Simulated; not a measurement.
# InP (P6_3mc): relaxations under a series of pressures in Python

How does InP (P6_3mc) give way under pressure? Aim: relaxations under a series of pressures, for InP (P6_3mc), run from a script.

Program: the Python package of the program. Level of theory: DFT PBEsol, plane waves, PAW. These are calculated values, not measurements.

### 1 The structure

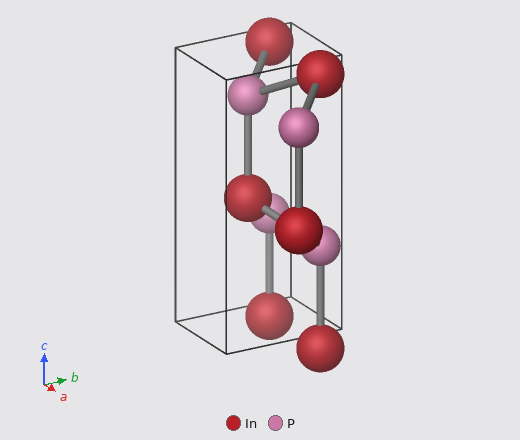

The starting structure, viewed slightly off an axis; indium red, phosphorus pink. 2×1×1 cells are drawn. Atoms on cell faces are repeated.

inp.extxyz, read by the script:

```xyz
4
Lattice="4.16811065 0.0 0.0 -2.08405533 3.60968971 0.0 0.0 0.0 6.83999007" Properties=species:S:1:pos:R:3 pbc="T T T"
In    2.08405535    1.20322989    3.42133738
In   -0.00000002    2.40645982    0.00134235
P     2.08405535    1.20322989    5.98365580
P    -0.00000002    2.40645982    2.56366077
```

### 2 Script

The input, compress_inp.py:

```python
import dft as az
import numpy as np
import pandas as pd

def edges_and_angles(cell):
    cell = np.asarray(cell)
    a, b, c = np.linalg.norm(cell, axis=1)
    cosines = cell[1] @ cell[2] / (b * c), cell[0] @ cell[2] / (a * c), cell[0] @ cell[1] / (a * b)
    return (a, b, c, *np.degrees(np.arccos(cosines)))

cell = az.Crystal.from_extxyz("inp.extxyz")

calc = (
    cell.calculation()
    .functional(az.Functional.PBESOL)
    .basis(470)
    .kpoints(6, 6, 4)
    .occupations("fixed")
    .scf(tolerance=1e-09)
)

rows = []
for pressure in [0, 5, 10, 20]:
    done = calc.relax(cell=True, pressure=pressure).run(threads=1)
    cell = done.lattice.cell_ang
    n_atoms = len(done.lattice.sites)
    volume = abs(np.linalg.det(cell)) / n_atoms
    enthalpy = done.report["free_energy_ev"] / n_atoms + pressure * volume / 160.21766
    rows.append((pressure, volume, enthalpy, *edges_and_angles(cell)))
    print(f"{pressure} GPa done: {volume:.4f} A^3/atom")

table = pd.DataFrame(rows, columns=["P_GPa", "V_A3_atom", "H_eV_atom", "a", "b", "c", "alpha", "beta", "gamma"])
print(table.round(4).to_string(index=False))
p, v = np.array([row[0] for row in rows], float), np.array([row[1] for row in rows])
print("mean bulk modulus between rows (GPa):", np.round(-np.diff(p) / np.diff(np.log(v)), 1))
```

### 3 What the engine is handed

The engine receives this input (first run):

```yaml
crystal:
  lattice:
    - [4.16811065, 0.0, 0.0]
    - [-2.08405533, 3.60968971, 0.0]
    - [0.0, 0.0, 6.83999007]
  atoms:
    - { symbol: In, position: [0.6666666712175686, 0.3333333296395717, 0.5001962495539121] }
    - { symbol: In, position: [0.33333333118159986, 0.6666666703604283, 0.00019625028490721186] }
    - { symbol: P, position: [0.6666666712175686, 0.3333333296395717, 0.8748047495337958] }
    - { symbol: P, position: [0.33333333118159986, 0.6666666703604283, 0.37480475026479093] }
basis:
  ecutwfc: 470.0
kpoints:
  mp_grid:
    grid: [6, 6, 4]
hamiltonian:
  xc: pbesol
scf:
  convergence:
    dr2_threshold: 1.0e-09
  occupations:
    method: fixed
relax:
  cell:
    p_target: 0.0
```

### 4 Running it

Command:

```console
> python compress_inp.py
```

The log of the run:

```text
DeckWarning: relax.cell: scf.convergence.dr2_threshold = 1e-9 eV is looser than the 4e-10 eV advised for a relaxation that steers and ends on the stress (1e-10 eV for each atom of the cell: 4). What an SCF threshold leaves in a stress goes as its square root, and in the free energy as the threshold itself, and one [...]
0 GPa done: 25.3766 A^3/atom
5 GPa done: 23.7949 A^3/atom
10 GPa done: 22.6153 A^3/atom
20 GPa done: 20.9095 A^3/atom
 P_GPa  V_A3_atom  H_eV_atom      a      b      c  alpha  beta  gamma
     0    25.3766 -3132.9260 4.1497 4.1497 6.8065   90.0  90.0  120.0
     5    23.7949 -3132.1604 4.0597 4.0597 6.6686   90.0  90.0  120.0
    10    22.6153 -3131.4371 3.9887 3.9887 6.5654   90.0  90.0  120.0
    20    20.9095 -3130.0822 3.8782 3.8782 6.4210   90.0  90.0  120.0
mean bulk modulus between rows (GPa): [ 77.7  98.3 127.5]
```

(Warnings from the package without file and line, shortened.)

It took 2 min on 1 thread of Arm Neoverse V1, shared host; peak memory 0.48 GiB.

### 5 The runs side by side

One row for each of the 4 runs:

```csv
run,pressure asked (GPa),energy from run 1 (meV/atom),final volume (Å³/atom),pressure (GPa),gap on the mesh (eV),SCF cycles in all,CPU time (s)
1,0,0.00,25.38,-0.01,0.64,24,23
2,5,23.08,23.79,4.97,0.98,33,29
3,10,77.36,22.62,9.99,1.25,37,33
4,20,233.70,20.91,20.00,1.55,40,34
```

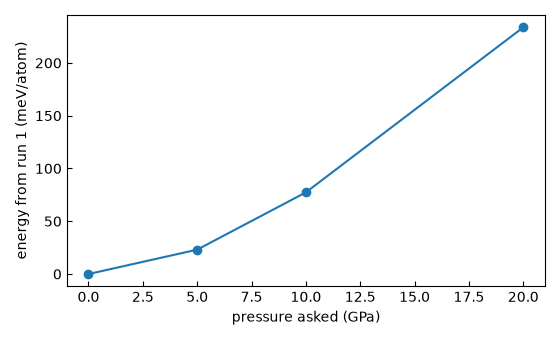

Energy against pressure asked; lines join the points.

### 6 The relaxation of run 1, step by step

The steps of the relaxation:

```
step  energy from step 1 (eV/cell)  largest force component (eV/Å)  pressure (GPa)  volume (Å³)
   1                        0.0000                          0.0014           -0.90       102.91
   2                       -0.0039                          0.0020            0.23       101.16
   3                       -0.0041                          0.0002           -0.01       101.51
   4                       -0.0040                          0.0002           -0.01       101.51
```

Step 1 is the start. Step 4 repeats the geometry before it on a plane-wave basis chosen anew for that cell, so its energy need not be comparable with the rows above.

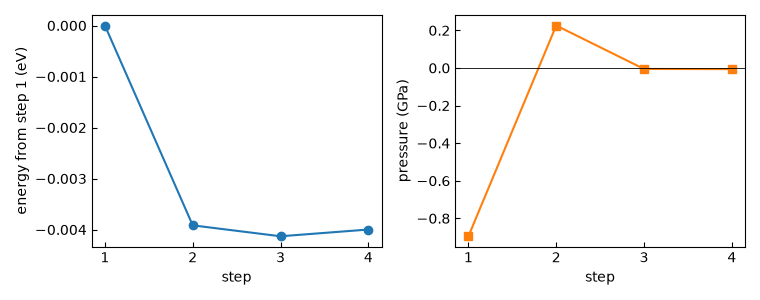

Energy and pressure along the relaxation.

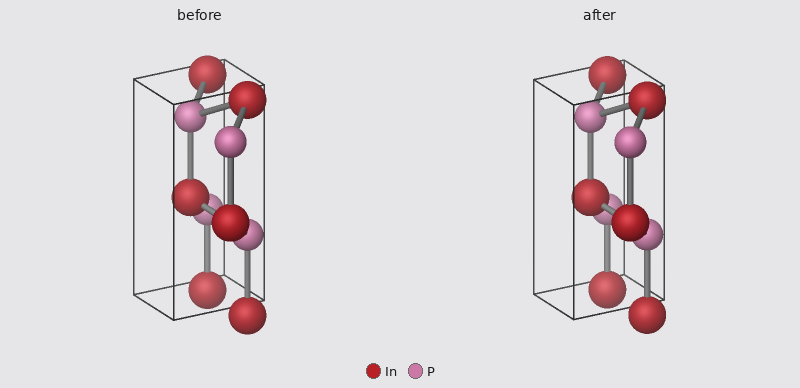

The structure before (left) and after (right) the relaxation, drawn at the same scale. The change is too small to see at this scale.

«Before» is this run's own start.

|  | before | after | change |
| --- | --- | --- | --- |
| a (Å) | 4.168 | 4.150 | -0.4 % |
| b (Å) | 4.168 | 4.150 | -0.4 % |
| c (Å) | 6.840 | 6.807 | -0.5 % |
| volume (Å³/atom) | 25.73 | 25.38 | -1.4 % |
| shortest distance (Å) | 2.555 | 2.543 | -0.5 % |
| space group (0.01 Å) | P6_3mc | P6_3mc | same |

The run keeps the 12 symmetry operations of the start, so it could not have lowered the symmetry.

### 7 How the relaxation of run 4 went

The steps of the relaxation:

| step | E - E(step 1) (eV/cell) | largest force component (eV/Å) | pressure (GPa) | volume (Å³) |
| --- | --- | --- | --- | --- |
| 1 | 0.0000 | 0.0014 | -0.90 | 102.91 |
| 2 | 0.4311 | 0.0206 | 12.32 | 88.64 |
| 3 | 1.1438 | 0.0404 | 22.99 | 82.04 |
| 4 | 0.9162 | 0.0502 | 19.82 | 83.75 |
| 5 | 0.9294 | 0.0083 | 20.01 | 83.64 |
| 6 | 0.9308 | 0.0083 | 20.00 | 83.64 |

Step 1 is the start. Step 6 repeats the geometry before it on a plane-wave basis chosen anew for that cell, so its energy need not be comparable with the rows above.

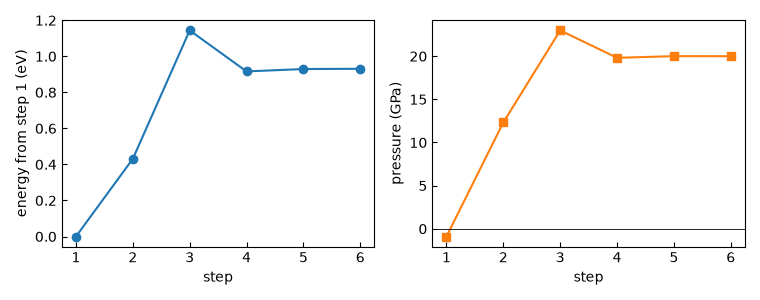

Energy and pressure along the relaxation.

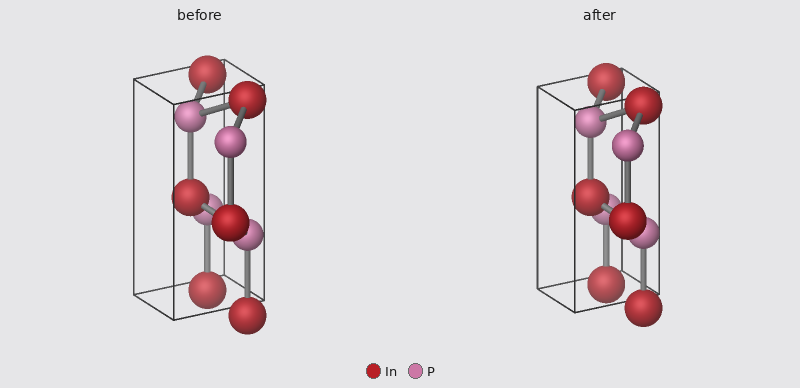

The structure before (left) and after (right) the relaxation, drawn at the same scale.

«Before» is this run's own start.

|  | before | after | change |
| --- | --- | --- | --- |
| a (Å) | 4.168 | 3.878 | -7.0 % |
| b (Å) | 4.168 | 3.878 | -7.0 % |
| c (Å) | 6.840 | 6.421 | -6.1 % |
| volume (Å³/atom) | 25.73 | 20.91 | -18.7 % |
| shortest distance (Å) | 2.555 | 2.386 | -6.6 % |
| space group (0.01 Å) | P6_3mc | P6_3mc | same |

Forces and stress were held to the start's 12 operations: a distortion of lower symmetry was not tested.

Under a set pressure the enthalpy E + pV is minimised, so E itself may rise.

### 8 Results

| quantity | value |
| --- | --- |
| bulk modulus between neighbouring pressures | 77.7 to 127.5 GPa |
| runs compared | 4 |
| range of energy | 233.70 meV/atom |

**Reading.** The crystal stiffens as it is compressed. The volume falls from 25.38 Å³ an atom at 0 GPa to 20.91 at 20 GPa, by 17.6 %. Between 0 and 5 GPa, -V dP/dV is about 78 GPa, a mean over that step. In run 1, over 2 moves the cell shrank by 1.4 % in volume, and the space group stayed P6_3mc. In run 4, the volume shrank by 18.7 % over 4 moves under the 20 GPa asked, and the space group stayed P6_3mc. Caveats:
- At a fixed pressure a relaxation lowers the enthalpy F + PV, while F alone can rise.
- The structure comes from a database of computed cells and needn't be a stable or known phase.
- Symmetry holds the cell in this phase, so another phase that may be stable under pressure is not reached.
